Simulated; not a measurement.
# Preparing MgF2 (P4_2/mnm) as a host crystal, part 3 of 3

Aim: the runs on the perfect crystal MgF2 (P4_2/mnm) that a defect calculation needs first.

Plane-wave PAW DFT, PBEsol; single point of the host's primitive cell on a dense mesh; PAW set soft_1 (the session's first sound run).

So far: Starting point; Primitive cell on a dense mesh; Self-consistent run; Defect free supercell relaxed from its symmetric sites.

### Step 5. Defect free supercell relaxed from displaced atoms

This step: plane-wave PAW DFT, PBEsol; relaxation of the defect-free supercell from random displacements, a test of the host's stability; PAW set soft_1.

pristine.rattled/input.yaml reads:

```yaml
crystal:
  lattice:
    - [9.1395561714, 0.0, 0.0]
    - [0.0, 9.1395561714, 0.0]
    - [0.0, 0.0, 9.0530596979]
  atoms:
    - { symbol: Mg, position: [0.25, 0.25, 0.1666666667] }
    - { symbol: Mg, position: [0.0, 0.0, 0.0] }
    - { symbol: F, position: [0.3482686924, 0.3482686924, 0.0] }
    - { symbol: F, position: [0.4017313076, 0.0982686924, 0.1666666667] }
    - { symbol: F, position: [0.1517313076, 0.1517313076, 0.0] }
    - { symbol: F, position: [0.0982686924, 0.4017313076, 0.1666666667] }
    - { symbol: Mg, position: [0.25, 0.25, 0.5] }
    - { symbol: Mg, position: [0.0, 0.0, 0.3333333333] }
    - { symbol: F, position: [0.3482686924, 0.3482686924, 0.3333333333] }
    - { symbol: F, position: [0.4017313076, 0.0982686924, 0.5] }
    - { symbol: F, position: [0.1517313076, 0.1517313076, 0.3333333333] }
    - { symbol: F, position: [0.0982686924, 0.4017313076, 0.5] }
    - { symbol: Mg, position: [0.25, 0.25, 0.8333333333] }
    - { symbol: Mg, position: [0.0, 0.0, 0.6666666667] }
    - { symbol: F, position: [0.3482686924, 0.3482686924, 0.6666666667] }
    - { symbol: F, position: [0.4017313076, 0.0982686924, 0.8333333333] }
    - { symbol: F, position: [0.1517313076, 0.1517313076, 0.6666666667] }
    - { symbol: F, position: [0.0982686924, 0.4017313076, 0.8333333333] }
    - { symbol: Mg, position: [0.25, 0.75, 0.1666666667] }
    - { symbol: Mg, position: [0.0, 0.5, 0.0] }
    - { symbol: F, position: [0.3482686924, 0.8482686924, 0.0] }
    - { symbol: F, position: [0.4017313076, 0.5982686924, 0.1666666667] }
    - { symbol: F, position: [0.1517313076, 0.6517313076, 0.0] }
    - { symbol: F, position: [0.0982686924, 0.9017313076, 0.1666666667] }
    - { symbol: Mg, position: [0.25, 0.75, 0.5] }
    - { symbol: Mg, position: [0.0, 0.5, 0.3333333333] }
    - { symbol: F, position: [0.3482686924, 0.8482686924, 0.3333333333] }
    - { symbol: F, position: [0.4017313076, 0.5982686924, 0.5] }
    - { symbol: F, position: [0.1517313076, 0.6517313076, 0.3333333333] }
    - { symbol: F, position: [0.0982686924, 0.9017313076, 0.5] }
    - { symbol: Mg, position: [0.25, 0.75, 0.8333333333] }
    - { symbol: Mg, position: [0.0, 0.5, 0.6666666667] }
    - { symbol: F, position: [0.3482686924, 0.8482686924, 0.6666666667] }
    - { symbol: F, position: [0.4017313076, 0.5982686924, 0.8333333333] }
    - { symbol: F, position: [0.1517313076, 0.6517313076, 0.6666666667] }
    - { symbol: F, position: [0.0982686924, 0.9017313076, 0.8333333333] }
    - { symbol: Mg, position: [0.75, 0.25, 0.1666666667] }
    - { symbol: Mg, position: [0.5, 0.0, 0.0] }
    - { symbol: F, position: [0.8482686924, 0.3482686924, 0.0] }
    - { symbol: F, position: [0.9017313076, 0.0982686924, 0.1666666667] }
    - { symbol: F, position: [0.6517313076, 0.1517313076, 0.0] }
    - { symbol: F, position: [0.5982686924, 0.4017313076, 0.1666666667] }
    - { symbol: Mg, position: [0.75, 0.25, 0.5] }
    - { symbol: Mg, position: [0.5, 0.0, 0.3333333333] }
    - { symbol: F, position: [0.8482686924, 0.3482686924, 0.3333333333] }
    - { symbol: F, position: [0.9017313076, 0.0982686924, 0.5] }
    - { symbol: F, position: [0.6517313076, 0.1517313076, 0.3333333333] }
    - { symbol: F, position: [0.5982686924, 0.4017313076, 0.5] }
    - { symbol: Mg, position: [0.75, 0.25, 0.8333333333] }
    - { symbol: Mg, position: [0.5, 0.0, 0.6666666667] }
    - { symbol: F, position: [0.8482686924, 0.3482686924, 0.6666666667] }
    - { symbol: F, position: [0.9017313076, 0.0982686924, 0.8333333333] }
    - { symbol: F, position: [0.6517313076, 0.1517313076, 0.6666666667] }
    - { symbol: F, position: [0.5982686924, 0.4017313076, 0.8333333333] }
    - { symbol: Mg, position: [0.75, 0.75, 0.1666666667] }
    - { symbol: Mg, position: [0.5, 0.5, 0.0] }
    - { symbol: F, position: [0.8482686924, 0.8482686924, 0.0] }
    - { symbol: F, position: [0.9017313076, 0.5982686924, 0.1666666667] }
    - { symbol: F, position: [0.6517313076, 0.6517313076, 0.0] }
    - { symbol: F, position: [0.5982686924, 0.9017313076, 0.1666666667] }
    - { symbol: Mg, position: [0.75, 0.75, 0.5] }
    - { symbol: Mg, position: [0.5, 0.5, 0.3333333333] }
    - { symbol: F, position: [0.8482686924, 0.8482686924, 0.3333333333] }
    - { symbol: F, position: [0.9017313076, 0.5982686924, 0.5] }
    - { symbol: F, position: [0.6517313076, 0.6517313076, 0.3333333333] }
    - { symbol: F, position: [0.5982686924, 0.9017313076, 0.5] }
    - { symbol: Mg, position: [0.75, 0.75, 0.8333333333] }
    - { symbol: Mg, position: [0.5, 0.5, 0.6666666667] }
    - { symbol: F, position: [0.8482686924, 0.8482686924, 0.6666666667] }
    - { symbol: F, position: [0.9017313076, 0.5982686924, 0.8333333333] }
    - { symbol: F, position: [0.6517313076, 0.6517313076, 0.6666666667] }
    - { symbol: F, position: [0.5982686924, 0.9017313076, 0.8333333333] }
basis:
  ecutwfc: 420
  xc_grid: 2
hamiltonian:
  xc: pbesol
  pseudopotentials: { kind: paw, paw: { folder: soft_1 }, xc_functional: pbe }
kpoints:
  mp_grid: { grid: [1, 1, 1], shift: [0.25, 0.25, 0.25] }
scf:
  occupations: { method: fermi_dirac, width: 0.01 }
  max_iter: 80
output:
  forces: true
relax:
  f_tol: 0.01
  max_steps: 120
  random_displacement: { amplitude: 0.08, seed: 4640 }
checkpoint:
  write: "../pristine.rattled.run"
  compress: false
  write_wavefunctions: false
  write_every: 100000
```

The run is started by

```bash
> dft run input.yaml --threads 4 --pin off --max-ram 7536MiB --backend cpu --events-out ev --progress --plain --runs-dir out
```

Numbers of over 12 decimals in the logs are rounded to 6 here.

What it wrote:

```text
[...]
Crystal: 72 atoms, lattice volume = 756.216 Å³
Basis set: ecut = 420 eV, 14787 PW (Γ), exchange–correlation on 128×128×128 points (8 copies of the dense FFT grid, shifted against one another)
Bands: 360, of which v1, the nominal top of the filled ones, is band 288 counted from 1 (287 counted from 0)
Symmetry: 1 space group operations
k-points: 1
[...]
SCF iter   1: F=—  HF=-84452.924429 eV  |F-HF|=—  |Δ(HF+E_count)|=         —  Δρ=1.16e-1  dr2=6.86e1  ethr=3.10e-3  ⟨swp⟩=6.0  Hψ=1522  notcnv=0  defer=23
[...]
SCF iter   9: F=-84428.222921 eV  HF=-84428.222922 eV  |F-HF|=4.09e-7  |Δ(HF+E_count)|=   1.84e-6  Δρ=1.80e-5  dr2=1.40e-6  ethr=4.34e-10  ⟨swp⟩=4.0  Hψ=1132  notcnv=0
SCF 1 converged in 9 iterations: F = -84428.222921 eV  dr2 = 1.40e-6
[...]
relax step   1: F+E_penalty+E_count = -84428.22292148 eV  Δ(F+E_penalty+E_count) = +0.000e0 eV  max|allowed force component| = 1.770e0 eV/Å  Δτ_max = 0.0000 Å  (9 SCF iters, dr2 threshold 2.50e-6 eV, accepted)
[...]
relax step   2: F+E_penalty+E_count = -84429.23848808 eV  Δ(F+E_penalty+E_count) = -1.016e0 eV  max|allowed force component| = 1.234e0 eV/Å  Δτ_max = 0.0549 Å  (5 SCF iters, dr2 threshold 1.00e-4 eV, accepted)
relax step   3: F+E_penalty+E_count = -84430.24876820 eV  Δ(F+E_penalty+E_count) = -1.010e0 eV  max|allowed force component| = 2.679e-2 eV/Å  Δτ_max = 0.0776 Å  (6 SCF iters, dr2 threshold 9.52e-5 eV, accepted)
relax step   4: F+E_penalty+E_count = -84430.24877003 eV  Δ(F+E_penalty+E_count) = -1.830e-6 eV  max|allowed force component| = 2.596e-2 eV/Å  Δτ_max = 0.0000 Å  (4 SCF iters, accepted)
SCF iter   1: F=—  HF=-84430.248064 eV  |F-HF|=—  |Δ(HF+E_count)|=         —  Δρ=7.83e-4  dr2=2.11e-3  ethr=3.75e-6  ⟨swp⟩=5.0  Hψ=580  notcnv=0  defer=68
[...]
SCF iter   5: F=-84430.249455 eV  HF=-84430.249455 eV  |F-HF|=1.45e-8  |Δ(HF+E_count)|=   2.34e-7  Δρ=2.97e-6  dr2=4.28e-8  ethr=1.74e-11  ⟨swp⟩=3.0  Hψ=1226  notcnv=0
SCF 5 converged in 5 iterations: F = -84430.249455 eV  dr2 = 4.28e-8
relax step   5: F+E_penalty+E_count = -84430.24945502 eV  Δ(F+E_penalty+E_count) = -6.850e-4 eV  max|allowed force component| = 6.108e-4 eV/Å  Δτ_max = 0.0075 Å  (5 SCF iters, accepted)
SCF converged after 5 iterations
Free energy (F): -84430.249455 eV
[...]
Internal energy: -84430.249455 eV  (E = F + TS)
E sigma→0 (E₀):  -84430.249455 eV
Fermi energy:    6.495049 eV
[...]
--- Forces (eV/Å), atoms counted from 1 ---
  atom   1  Mg    -0.00039695    -0.00059652    -0.00004420
  atom   2  Mg     0.00000654    -0.00023967    -0.00017651
  atom   3  F     -0.00016122    -0.00009731     0.00041987
  atom   4  F     -0.00019722    -0.00009876     0.00012198
  atom   5  F      0.00004666    -0.00001260    -0.00011508
  atom   6  F     -0.00022268    -0.00017054    -0.00018072
  atom   7  Mg     0.00015639     0.00002733     0.00024376
  atom   8  Mg     0.00004975    -0.00003817     0.00011247
  atom   9  F     -0.00010213     0.00006228     0.00005415
  atom  10  F     -0.00001266     0.00015982     0.00022217
  atom  11  F      0.00015940     0.00000696     0.00015003
  atom  12  F      0.00003455    -0.00005616    -0.00021200
  atom  13  Mg     0.00006195     0.00025605    -0.00006866
  atom  14  Mg    -0.00010122     0.00005039     0.00005842
  atom  15  F     -0.00006151    -0.00012339     0.00002501
  atom  16  F     -0.00006430     0.00031710     0.00010297
  atom  17  F     -0.00008265     0.00016091    -0.00003505
  atom  18  F      0.00003834     0.00010463    -0.00024293
  atom  19  Mg     0.00061156     0.00041175    -0.00005790
  atom  20  Mg    -0.00016474     0.00044849     0.00016825
  atom  21  F      0.00005418     0.00009427    -0.00035899
  atom  22  F      0.00005072     0.00020584    -0.00023033
  atom  23  F      0.00009931     0.00015754     0.00022349
  atom  24  F      0.00042597    -0.00004538     0.00016854
  atom  25  Mg    -0.00032541    -0.00013910     0.00019737
  atom  26  Mg     0.00017165     0.00000907    -0.00007118
  atom  27  F      0.00007724    -0.00000777     0.00029351
  atom  28  F     -0.00006553    -0.00008407    -0.00001132
  atom  29  F      0.00017578    -0.00002716    -0.00004850
  atom  30  F     -0.00015532    -0.00005880    -0.00014349
  atom  31  Mg     0.00001722    -0.00010321     0.00006355
  atom  32  Mg    -0.00031786    -0.00038293     0.00003344
  atom  33  F      0.00024402    -0.00023310    -0.00013003
  atom  34  F     -0.00008272    -0.00016498     0.00000331
  atom  35  F     -0.00010863    -0.00006326    -0.00002993
  atom  36  F      0.00012729    -0.00013037    -0.00001242
  atom  37  Mg     0.00035140     0.00033273    -0.00001815
  atom  38  Mg    -0.00002126     0.00037816    -0.00009918
  atom  39  F      0.00003329     0.00013651    -0.00048686
  atom  40  F      0.00008408     0.00003968    -0.00036839
[...]
atom  61  Mg     0.00004451     0.00008704    -0.00000244
  atom  62  Mg    -0.00022456     0.00007251     0.00036015
  atom  63  F      0.00006566    -0.00006206    -0.00023944
  atom  64  F      0.00000749    -0.00005293     0.00009578
  atom  65  F     -0.00036549     0.00001714     0.00020360
  atom  66  F      0.00027302     0.00009730    -0.00001464
  atom  67  Mg     0.00024506     0.00016593     0.00002924
  atom  68  Mg    -0.00010642     0.00037678     0.00009507
  atom  69  F     -0.00015383     0.00008047     0.00001139
  atom  70  F      0.00017730     0.00004337     0.00000544
  atom  71  F     -0.00010362    -0.00000305     0.00020868
  atom  72  F      0.00030267     0.00032715     0.00006704
  max |Σ_I F_I| component: 5.74e-5 eV/Å
--- Relaxed structure (5 steps of the walk, 5 accepted, 0 SCFs on fresh bases) ---
  F+E_penalty+E_count = -84430.24945502 eV   max|allowed force component| = 6.108e-4 eV/Å
  atoms:
    - { symbol: Mg, position: [0.250267, 0.250638, 0.167522] }
    - { symbol: Mg, position: [0.000230, 0.000632, 0.000866] }
    - { symbol: F, position: [0.348965, 0.349367, 0.000833] }
    - { symbol: F, position: [0.401535, 0.099373, 0.167515] }
    - { symbol: F, position: [0.151514, 0.151882, 0.000875] }
    - { symbol: F, position: [0.098987, 0.401889, 0.167537] }
    - { symbol: Mg, position: [0.250231, 0.250612, 0.500853] }
    - { symbol: Mg, position: [0.000243, 0.000621, 0.334199] }
    - { symbol: F, position: [0.348976, 0.349357, 0.334204] }
    - { symbol: F, position: [0.401503, 0.099351, 0.500851] }
    - { symbol: F, position: [0.151518, 0.151880, 0.334171] }
    - { symbol: F, position: [0.098956, 0.401868, 0.500865] }
    - { symbol: Mg, position: [0.250235, 0.250600, 0.834190] }
    - { symbol: Mg, position: [0.000243, 0.000607, 0.667531] }
    - { symbol: F, position: [0.348965, 0.349351, 0.667525] }
    - { symbol: F, position: [0.401508, 0.099341, 0.834201] }
    - { symbol: F, position: [0.151524, 0.151860, 0.667521] }
    - { symbol: F, position: [0.098955, 0.401855, 0.834189] }
    - { symbol: Mg, position: [0.250201, 0.750588, 0.167525] }
    - { symbol: Mg, position: [0.000242, 0.500592, 0.000860] }
    - { symbol: F, position: [0.348953, 0.849344, 0.000885] }
    - { symbol: F, position: [0.401496, 0.599342, 0.167531] }
    - { symbol: F, position: [0.151514, 0.651855, 0.000834] }
    - { symbol: F, position: [0.098930, 0.901854, 0.167521] }
    - { symbol: Mg, position: [0.250251, 0.750622, 0.500855] }
    - { symbol: Mg, position: [0.000228, 0.500611, 0.334195] }
    - { symbol: F, position: [0.348946, 0.849356, 0.334169] }
    - { symbol: F, position: [0.401530, 0.599368, 0.500853] }
    - { symbol: F, position: [0.151502, 0.651871, 0.334209] }
    - { symbol: F, position: [0.098973, 0.901879, 0.500861] }
    - { symbol: Mg, position: [0.250242, 0.750627, 0.834192] }
    - { symbol: Mg, position: [0.000245, 0.500629, 0.667529] }
    - { symbol: F, position: [0.348945, 0.849379, 0.667527] }
    - { symbol: F, position: [0.401528, 0.599377, 0.834180] }
    - { symbol: F, position: [0.151522, 0.651879, 0.667524] }
    - { symbol: F, position: [0.098961, 0.901879, 0.834207] }
    - { symbol: Mg, position: [0.750208, 0.250587, 0.167530] }
    - { symbol: Mg, position: [0.500241, 0.000588, 0.000860] }
    - { symbol: F, position: [0.848962, 0.349341, 0.000891] }
    - { symbol: F, position: [0.901497, 0.099349, 0.167544] }
    - { symbol: F, position: [0.651526, 0.151840, 0.000837] }
    - { symbol: F, position: [0.598941, 0.401848, 0.167510] }
    - { symbol: Mg, position: [0.750248, 0.250622, 0.500864] }
    - { symbol: Mg, position: [0.500226, 0.000607, 0.334191] }
    - { symbol: F, position: [0.848949, 0.349358, 0.334179] }
    - { symbol: F, position: [0.901527, 0.099371, 0.500873] }
    - { symbol: F, position: [0.651506, 0.151864, 0.334217] }
    - { symbol: F, position: [0.598973, 0.401878, 0.500854] }
    - { symbol: Mg, position: [0.750250, 0.250625, 0.834195] }
    - { symbol: Mg, position: [0.500233, 0.000627, 0.667524] }
    - { symbol: F, position: [0.848961, 0.349373, 0.667531] }
    - { symbol: F, position: [0.901528, 0.099375, 0.834188] }
    - { symbol: F, position: [0.651512, 0.151882, 0.667529] }
    - { symbol: F, position: [0.598975, 0.401884, 0.834200] }
    - { symbol: Mg, position: [0.750268, 0.750634, 0.167524] }
    - { symbol: Mg, position: [0.500234, 0.500631, 0.000853] }
    - { symbol: F, position: [0.848945, 0.849379, 0.000842] }
    - { symbol: F, position: [0.901541, 0.599378, 0.167517] }
    - { symbol: F, position: [0.651517, 0.651881, 0.000876] }
    - { symbol: F, position: [0.598973, 0.901874, 0.167538] }
    - { symbol: Mg, position: [0.750231, 0.750611, 0.500858] }
    - { symbol: Mg, position: [0.500253, 0.500616, 0.334184] }
    - { symbol: F, position: [0.848961, 0.849369, 0.334214] }
    - { symbol: F, position: [0.901512, 0.599359, 0.500859] }
    - { symbol: F, position: [0.651540, 0.651862, 0.334170] }
    - { symbol: F, position: [0.598939, 0.901854, 0.500862] }
    - { symbol: Mg, position: [0.750229, 0.750603, 0.834190] }
    - { symbol: Mg, position: [0.500242, 0.500604, 0.667521] }
    - { symbol: F, position: [0.848963, 0.849351, 0.667529] }
    - { symbol: F, position: [0.901505, 0.599346, 0.834202] }
    - { symbol: F, position: [0.651522, 0.651859, 0.667516] }
    - { symbol: F, position: [0.598936, 0.901841, 0.834179] }
```

Elapsed: 61 s, on 4 threads of Arm Neoverse V1, shared host; peak memory 1.6 GiB; 3.9 min of CPU time.

Step by step:

```csv
step,energy less that of the first step (eV),largest force component (eV/Å)
1,0.0000,1.7697
2,-1.0156,1.2342
3,-2.0258,0.0268
4,-2.0258,0.0260
5,-2.0265,0.0006
```

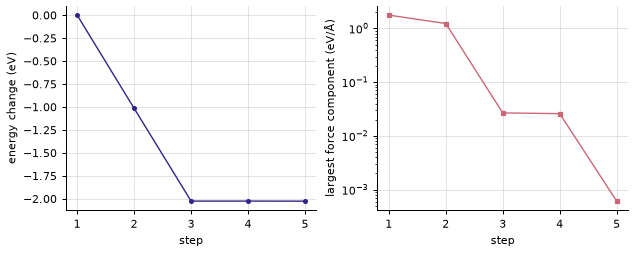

Energy and largest force along the relaxation.

The relaxation ends 28 meV an atom lower than the displaced start, with a largest force component of 6.1e-4 eV/Å.

### Step 6. Outcome

| Property | Result |
| --- | --- |
| supercell relaxed in its symmetry less the displaced and relaxed one | 0.000 eV |
| energy an atom at one point at (¼, ¼, ¼) less that on the dense mesh | 0.000 eV |

In words: Step 4: First to last step the energy falls by 0.011 eV; the largest move, 0.006 Å, is that of F4 and 47 other atoms alike. Step 5: The energy fell by 2.027 eV from the randomly displaced start; against the sites as typed, F41 ends farthest off, by 0.01 Å, once the mean shift is taken out. The displaced cell ends within 0.01 eV of the symmetric one relaxed in its symmetry, so no lower structure shows in this supercell. All at zero temperature.

[Logs are printed without paths, hosts, clocks, repeated set-up lines and the standing remarks that a program may print on its own settings, such as how far it seeks lower states.]

[Hosts, paths, dates, database ids (printed as entryN), source tags and the programs' standing remarks are cut or masked in the printed files.]

[Runs of the host that timed out are not shown.]

[For some hosts the program warned that the k-mesh of the response run may be too coarse for force constants and the static dielectric constant; such warnings are not always shown.]
